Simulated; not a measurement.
**Run report: CsRu$_{2}$As$_{2}$, density-of-states calculation (part 1 of 2)**

System: CsRu$_{2}$As$_{2}$ (5 atoms in the cell).
Method: DFT HSE06 form with screening 0.4 1/A, scalar-relativistic, plane waves, PAW, no spin polarisation.

The structure derives from a Materials Project entry. Figures and captions count atoms from 1; the log counts them from 0 in places.

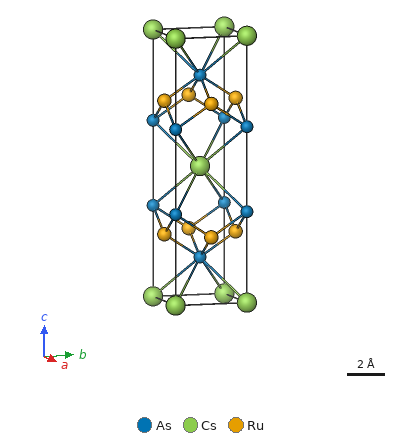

*The structure (ball-and-stick view of the cell 2 times as large as that of the calculation, set on its symmetry axes, seen slightly off an axis). An atom can appear more than once, as a periodic image.*

The input
```yaml
crystal:
  lattice:
    - [-2.0400781329, 2.0400781329, 7.3425267415]
    - [2.0400781329, -2.0400781329, 7.3425267415]
    - [2.0400781329, 2.0400781329, -7.3425267415]
  atoms:
    - { symbol: As, position: [0.3406474602, 0.3406474602, 0.0] }
    - { symbol: As, position: [0.6593525398, 0.6593525398, 0.0] }
    - { symbol: Cs, position: [0.0, 0.0, 0.0] }
    - { symbol: Ru, position: [0.75, 0.25, 0.5] }
    - { symbol: Ru, position: [0.25, 0.75, 0.5] }
basis:
  ecutwfc: 420
  ecutrho_ratio: 4
kpoints:
  mp_grid: { grid: [6, 6, 6] }
hamiltonian:
  xc: { preset: hse06, exx: { coeff: 0.25, omega: 0.4 } }
scf:
  occupations: { method: gaussian, width: 0.05 }
  n_extra_bands: 15
output:
  forces: true
  stress: true
  eigenvalues: true
  populations: true
  dos: { projected: true, de: 0.02 }
  write_density: true
  write_potential: true
  elf: true
  volumetric_format: npy
```

Run on 4 threads of Arm Neoverse V2, 24 GiB of memory available, shared host.

Command:
```bash
dft run input.yaml --threads 4 --pin off --max-ram 8192MiB --backend cpu --events-out ev --progress --plain --runs-dir out
```

The program's output
```
Warning: output.stress: scf.convergence.dr2_threshold = 1e-7 eV (the SCF's general default) is looser than the 5e-10 eV advised for a printed stress (1e-10 eV for each atom of the cell: 5). What an SCF threshold leaves in a stress goes as its square root, and in the free energy as the threshold itself, and one threshold admits the most on a small cell: of the crystals measured, under no hybrid functional and no lock of the moments, on runs that ended without the residual-converged pass, on stresses that held no estimate of that error, the worst erred by over 100 MPa in a component at 1e-7 eV an atom and by under 5 at 1e-10. Set scf.convergence.dr2_threshold to 5e-10 eV or tighter. The threshold is an SCF's pass mark: one that does not reach it within its budget of iterations ends unconverged, or closes short of it on a stop that the run arms, and scf.convergence.dr2_threshold's page says what that costs each kind of run
Warning: output.stress: scf.exx.energy_threshold = 1e-6 eV is looser than the 5e-8 eV advised for a stress under a hybrid functional (1e-8 eV for each atom of the cell: 5). Every SCF of the exchange loop can meet its threshold on dr2 while the loop round them stops early: no threshold on dr2 bounds what that leaves in the stress. Set scf.exx.energy_threshold to 5e-8 eV or tighter. The threshold is the loop's pass mark: a loop that does not reach it within its budget of cycles ends unconverged, and scf.exx.energy_threshold's page has the law
basis.fft_grid_basis auto: the FFT boxes are laid along the combinations [[1, -1, 0], [0, 1, 0], [1, 0, 1]] of the cell's own vectors, 5.770, 7.889 and 4.080 Å long. The dense box has 40×54×30 points. Along the cell's own vectors, as sized, it would have 54×54×54, 2.43 times as many. Of the 16 symmetry operations that the crystal satisfies within crystal.symmetry.tolerance (time reversal apart; of a slab, those that keep its plane) the dense box along the cell's own vectors carries 16, and the one as laid loses 14 of those. basis.fft_grid_basis: typed keeps the cell's own vectors: state it where this run's energies or levels are differenced outside the engine with another run's, or held beside a run that keeps those vectors. Those combinations have planes normal to reciprocal vector 3, as the cell's own vectors have. Each planar average written beside output.write_density, output.write_potential has a row for each plane of the box: 30. The volumetric files lie along those combinations, not along the cell's own vectors: a cube or XSF file states them, and fields.json those of NumPy files.
scf.n_extra_bands = 15 over 36 filled bands (N_el = 71.0): the run solves 51 bands
Engine: dft, aarch64-unknown-linux-gnu
Pseudopotentials: kind: paw
Pseudopotential: As, paw, valence charge 15, recommended cutoff 420 eV (normal), As.paw
Pseudopotential: Cs, paw, valence charge 9, recommended cutoff 420 eV (normal), Cs.paw
Pseudopotential: Ru, paw, valence charge 16, recommended cutoff 420 eV (normal), Ru.paw
Functional definition: unnamed
  parameter a_1 = 0.25
  parameter omega_1 = 0.4/angstrom
  exchange = pbe_x + (-a_1)*pbe_x_sr(omega_1) + a_1*exact_x_sr(omega_1)
  correlation = pbe_c
Crystal: 5 atoms, lattice volume = 122.236 Å³
Basis set: ecut = 420 eV, 2397 PW (Γ), FFT grids on a1−a2, a2, a1+a3, exchange–correlation on 80×108×60 points (8 copies of the dense FFT grid, shifted against one another)
Bands: 51, of which v1, the nominal top of the filled ones, is band 36 counted from 1 (35 counted from 0)
Symmetry: 16 space group operations
Space group: I4/mmm (ITA 139), of the structure as read, at distance tolerance 5.0e-5 Å
k-points: 30 of 216
Non-local potential: As, projectors of the file, l = 0: 2, l = 1: 2, l = 2: 3, l = 3: 1
Non-local potential: Cs, projectors of the file, l = 0: 3, l = 1: 2, l = 2: 2, l = 3: 2
Non-local potential: Ru, projectors of the file, l = 0: 3, l = 1: 2, l = 2: 2, l = 3: 1
PAW form: soft (Blöchl's): semilocal exchange-correlation on the pseudo side does not see the compensation charge
PAW frozen core: As, regenerated for the run's functional, and the local potential with it (the file was generated under x = pbe(κ = 0.804, μ = 0.2195149727645171), c = pbe(β = 0.06672455060314922))
PAW frozen core: Cs, regenerated for the run's functional, and the local potential with it (the file was generated under x = pbe(κ = 0.804, μ = 0.2195149727645171), c = pbe(β = 0.06672455060314922))
PAW frozen core: Ru, regenerated for the run's functional, and the local potential with it (the file was generated under x = pbe(κ = 0.804, μ = 0.2195149727645171), c = pbe(β = 0.06672455060314922))
PAW one-centre angular grid: As, 590 points (default); XC on 64 Gauss nodes
PAW one-centre angular grid: Cs, 194 points (default); XC on 96 Gauss nodes
PAW one-centre angular grid: Ru, 590 points (default); XC on 64 Gauss nodes
Initial density: superposition of atomic densities (neutral atoms: chi_scale 0, normalization atom), corrected by the library's trained network
Initial wavefunctions: pseudopotential atomic-orbital guess
Functional: x = pbe(κ = 0.804, μ = 0.2195149727645171), c = pbe(β = 0.06672455060314922), warm-up for x = pbe(κ = 0.804, μ = 0.2195149727645171) + 0.25 (exact − pbe) at short range (hse, ω = 0.4 Å⁻¹), c = pbe(β = 0.06672455060314922)
SCF iter   1: F=—  HF=-27142.348256 eV  |F-HF|=—  |Δ(HF+E_count)|=         —  Δρ=7.04e-3  dr2=1.17e-1  ethr=1.77e-3  ⟨swp⟩=11.8  Hψ=7094  notcnv=1
preconditioner: auto → Kerker (q_TF=auto, 2.492 Å⁻¹)  [metal: Δε(μ)=0.038 eV  Ē_g=10.053 eV  σ=0.050 eV  W_gap=0.40  n_scr=32 (ndim 8)  ℏωp=19.3 eV  f_vac=0.038  D(μ)=3.16/eV (n_scr^D=20)]
iter 2 solved again at ethr=8.00e-6 eV; its pass at ethr=1.65e-4 eV (dr2=5.68e-3 eV) is discarded
SCF iter   2: F=—  HF=-27142.335242 eV  |F-HF|=—  |Δ(HF+E_count)|=   1.30e-2  Δρ=2.61e-3  dr2=5.73e-3  ethr=8.00e-6  ⟨swp⟩=4.0  Hψ=6622  notcnv=0  defer=25
preconditioner: auto → none  [insulator: Δε(μ)=0.090 eV  Ē_g=10.074 eV  σ=0.050 eV  W_gap=0.79  n_scr=32 (ndim 8)  ℏωp=19.3 eV  f_vac=0.038  D(μ)=2.68/eV (n_scr^D=12)]
SCF iter   3: F=—  HF=-27142.334768 eV  |F-HF|=—  |Δ(HF+E_count)|=   4.74e-4  Δρ=1.27e-3  dr2=1.51e-3  ethr=8.00e-6  ⟨swp⟩=3.5  Hψ=3061  notcnv=0  defer=13
SCF iter   4: F=—  HF=-27142.334962 eV  |F-HF|=—  |Δ(HF+E_count)|=   1.94e-4  Δρ=6.03e-4  dr2=8.54e-4  ethr=2.13e-6  ⟨swp⟩=3.3  Hψ=2810  notcnv=0  defer=7
SCF iter   5: F=—  HF=-27142.334933 eV  |F-HF|=—  |Δ(HF+E_count)|=   2.88e-5  Δρ=2.17e-4  dr2=5.84e-5  ethr=1.20e-6  ⟨swp⟩=2.2  Hψ=2606  notcnv=0  defer=4
SCF iter   6: F=—  HF=-27142.334948 eV  |F-HF|=—  |Δ(HF+E_count)|=   1.44e-5  Δρ=5.76e-5  dr2=4.99e-6  ethr=8.22e-8  ⟨swp⟩=3.9  Hψ=2854  notcnv=0  defer=1
SCF iter   7: F=—  HF=-27142.334950 eV  |F-HF|=—  |Δ(HF+E_count)|=   2.49e-6  Δρ=1.23e-5  dr2=1.41e-7  ethr=7.02e-9  ⟨swp⟩=3.9  Hψ=3238  notcnv=0
SCF iter   8: F=—  HF=-27142.334950 eV  |F-HF|=—  |Δ(HF+E_count)|=   1.36e-7  Δρ=3.17e-6  dr2=7.73e-9  ethr=1.99e-10  ⟨swp⟩=4.0  Hψ=3696  notcnv=0
SCF iter   9: F=-27142.334950 eV  HF=-27142.334950 eV  |F-HF|=1.96e-10  |Δ(HF+E_count)|=  3.17e-10  Δρ=8.28e-7  dr2=4.81e-10  ethr=1.09e-11  ⟨swp⟩=3.2  Hψ=3250  notcnv=0
SCF 1 converged in 9 iterations: F = -27142.334950 eV  dr2 = 4.81e-10
  greatest PAW one-centre occupation: 0.999 electrons in one spin orbital (limit 2), on the As atom at site 1 (counted from 0), in its partial waves of l = 2
Initial density: handed on by an earlier stage of this run
Initial wavefunctions: those handed on with the density
Functional: x = pbe(κ = 0.804, μ = 0.2195149727645171) + 0.25 (exact − pbe) at short range (hse, ω = 0.4 Å⁻¹), c = pbe(β = 0.06672455060314922)
Exchange kernel: α = 0.2500, screened, ω = 0.4000 Å⁻¹, Wigner–Seitz truncation, v(0) = 282.7364 eV·Å³, q-mesh 6×6×6, nearest image of the exchange supercell L = 24.48 Å, pair-density grid 36×50×20, without the augmentation charges, whose exchange is taken in its separable form by FFT convolution over the k-point mesh (the finest that the files' search goes to), smooth part of the exact exchange by density-matrix convolution
Frozen-core exchange: fock
iter 1 solved again at ethr=6.36e-5 eV; its pass at ethr=1.00e-1 eV (dr2=4.51e-2 eV) is discarded
SCF iter   1: F=—  HF=-27153.178692 eV  |F-HF|=—  |Δ(HF+E_count)|=         —  Δρ=5.82e-3  dr2=5.08e-2  ethr=6.36e-5  ⟨swp⟩=5.4  Hψ=7728  notcnv=0
preconditioner: auto → none  [insulator: Δε(μ)=0.057 eV  Ē_g=10.944 eV  σ=0.050 eV  W_gap=0.58  n_scr=32 (ndim 8)  ℏωp=19.3 eV  f_vac=0.033  D(μ)=3.96/eV (n_scr^D=32)]
SCF iter   2: F=—  HF=-27153.177085 eV  |F-HF|=—  |Δ(HF+E_count)|=   1.61e-3  Δρ=7.01e-3  dr2=1.54e-1  ethr=6.36e-5  ⟨swp⟩=4.9  Hψ=4200  notcnv=0  defer=4
preconditioner: auto → Kerker (q_TF=auto, 2.492 Å⁻¹)  [metal: Δε(μ)=0.026 eV  Ē_g=10.874 eV  σ=0.050 eV  W_gap=0.28  n_scr=32 (ndim 8)  ℏωp=19.3 eV  f_vac=0.035  D(μ)=3.81/eV (n_scr^D=32)]
SCF iter   3: F=—  HF=-27153.157560 eV  |F-HF|=—  |Δ(HF+E_count)|=   1.95e-2  Δρ=2.34e-3  dr2=4.35e-3  ethr=6.36e-5  ⟨swp⟩=4.1  Hψ=3666  notcnv=0
SCF iter   4: F=—  HF=-27153.165683 eV  |F-HF|=—  |Δ(HF+E_count)|=   8.12e-3  Δρ=1.67e-3  dr2=2.25e-3  ethr=4.45e-6  ⟨swp⟩=3.7  Hψ=3145  notcnv=0  defer=5
SCF iter   5: F=—  HF=-27153.165072 eV  |F-HF|=—  |Δ(HF+E_count)|=   6.11e-4  Δρ=6.93e-4  dr2=8.11e-4  ethr=3.04e-6  ⟨swp⟩=2.5  Hψ=2640  notcnv=0  defer=3
SCF iter   6: F=—  HF=-27153.164880 eV  |F-HF|=—  |Δ(HF+E_count)|=   1.93e-4  Δρ=1.86e-4  dr2=2.21e-4  ethr=1.01e-6  ⟨swp⟩=2.8  Hψ=2638  notcnv=0  defer=1
SCF iter   7: F=—  HF=-27153.164842 eV  |F-HF|=—  |Δ(HF+E_count)|=   3.81e-5  Δρ=6.78e-5  dr2=4.87e-5  ethr=2.65e-7  ⟨swp⟩=3.0  Hψ=2700  notcnv=0
SCF iter   8: F=—  HF=-27153.164984 eV  |F-HF|=—  |Δ(HF+E_count)|=   1.43e-4  Δρ=2.53e-4  dr2=4.54e-5  ethr=1.87e-8  ⟨swp⟩=4.1  Hψ=4774  notcnv=0  defer=2
SCF iter   9: F=—  HF=-27153.165008 eV  |F-HF|=—  |Δ(HF+E_count)|=   2.42e-5  Δρ=2.14e-4  dr2=3.70e-5  ethr=1.87e-8  ⟨swp⟩=3.3  Hψ=2724  notcnv=0  defer=7
SCF iter  10: F=—  HF=-27153.165026 eV  |F-HF|=—  |Δ(HF+E_count)|=   1.79e-5  Δρ=9.78e-5  dr2=5.99e-6  ethr=1.87e-8  ⟨swp⟩=3.5  Hψ=3284  notcnv=0  defer=6
SCF iter  11: F=-27153.165028 eV  HF=-27153.165028 eV  |F-HF|=5.00e-7  |Δ(HF+E_count)|=   2.02e-6  Δρ=2.08e-5  dr2=7.01e-7  ethr=5.49e-9  ⟨swp⟩=3.9  Hψ=3474  notcnv=0  defer=4
SCF 2 stopped early in 11 iterations: F = -27153.165028 eV  dr2 = 7.01e-7
  Residual-converged pass: ⟨swp⟩=3.4  Hψ=3620  notcnv=0  max |occ|·‖R‖ = 6.7e-6 eV (tolerance 6.7e-6 eV)  dr2=7.12e-7  dr2_onsite=2.40e-8  max |Δocc| = 1.2e-9
  greatest PAW one-centre occupation: 1.000 electrons in one spin orbital (limit 2), on the Ru atom at site 4 (counted from 0), in its partial waves of l = 0
hybrid outer 1: dexx = +1.036e-2 eV, tail = 6.06e-5 eV
Exchange kernel: α = 0.2500, screened, ω = 0.4000 Å⁻¹, Wigner–Seitz truncation, v(0) = 282.7364 eV·Å³, q-mesh 6×6×6, nearest image of the exchange supercell L = 24.48 Å, pair-density grid 36×50×20, without the augmentation charges, whose exchange is taken in its separable form by FFT convolution over the k-point mesh (the finest that the files' search goes to), smooth part of the exact exchange by density-matrix convolution
Frozen-core exchange: fock
SCF iter   1: F=—  HF=-27153.165241 eV  |F-HF|=—  |Δ(HF+E_count)|=         —  Δρ=5.10e-5  dr2=5.78e-6  ethr=4.08e-7  ⟨swp⟩=5.1  Hψ=3315  notcnv=0
preconditioner: auto → Kerker (q_TF=auto, 2.492 Å⁻¹)  [metal: Δε(μ)=0.040 eV  Ē_g=10.924 eV  σ=0.050 eV  W_gap=0.42  n_scr=32 (ndim 8)  ℏωp=19.3 eV  f_vac=0.034  D(μ)=4.72/eV (n_scr^D=42)]
SCF iter   2: F=—  HF=-27153.165242 eV  |F-HF|=—  |Δ(HF+E_count)|=   9.92e-7  Δρ=3.44e-5  dr2=1.54e-6  ethr=7.68e-9  ⟨swp⟩=4.1  Hψ=3526  notcnv=0  defer=2
SCF iter   3: F=—  HF=-27153.165242 eV  |F-HF|=—  |Δ(HF+E_count)|=   2.79e-7  Δρ=3.60e-5  dr2=8.91e-7  ethr=1.82e-9  ⟨swp⟩=2.6  Hψ=2627  notcnv=0  defer=11
SCF iter   4: F=—  HF=-27153.165242 eV  |F-HF|=—  |Δ(HF+E_count)|=   1.09e-7  Δρ=2.34e-5  dr2=4.91e-7  ethr=9.68e-10  ⟨swp⟩=3.6  Hψ=2883  notcnv=0  defer=15
SCF iter   5: F=—  HF=-27153.165242 eV  |F-HF|=—  |Δ(HF+E_count)|=   4.99e-8  Δρ=6.73e-6  dr2=3.86e-8  ethr=5.86e-10  ⟨swp⟩=3.8  Hψ=3302  notcnv=0  defer=12
SCF iter   6: F=—  HF=-27153.165242 eV  |F-HF|=—  |Δ(HF+E_count)|=   2.57e-8  Δρ=4.23e-6  dr2=2.22e-8  ethr=3.40e-11  ⟨swp⟩=4.5  Hψ=4380  notcnv=0  defer=14
SCF iter   7: F=—  HF=-27153.165242 eV  |F-HF|=—  |Δ(HF+E_count)|=   7.57e-9  Δρ=2.15e-6  dr2=1.80e-8  ethr=2.26e-11  ⟨swp⟩=4.1  Hψ=3311  notcnv=0  defer=16
SCF iter   8: F=—  HF=-27153.165242 eV  |F-HF|=—  |Δ(HF+E_count)|=   2.28e-9  Δρ=1.13e-6  dr2=4.95e-9  ethr=2.26e-11  ⟨swp⟩=2.5  Hψ=2634  notcnv=0  defer=17
SCF iter   9: F=-27153.165242 eV  HF=-27153.165242 eV  |F-HF|=1.53e-10  |Δ(HF+E_count)|=  6.58e-10  Δρ=3.14e-7  dr2=1.99e-10  ethr=6.89e-12  ⟨swp⟩=2.8  Hψ=2646  notcnv=0  defer=19
SCF 3 converged in 9 iterations: F = -27153.165242 eV  dr2 = 1.99e-10
  Residual-converged pass: ⟨swp⟩=3.9  Hψ=3660  notcnv=0  max |occ|·‖R‖ = 2.7e-7 eV (tolerance 2.7e-7 eV)  dr2=1.90e-10  dr2_onsite=5.94e-12  max |Δocc| = 1.9e-12
```

Timing: the run behind this (5 atoms in its input) needed 2.6 min (wall time) on 4 threads of Arm Neoverse V2. The machine was shared, so the time is rough. The program was a development build.
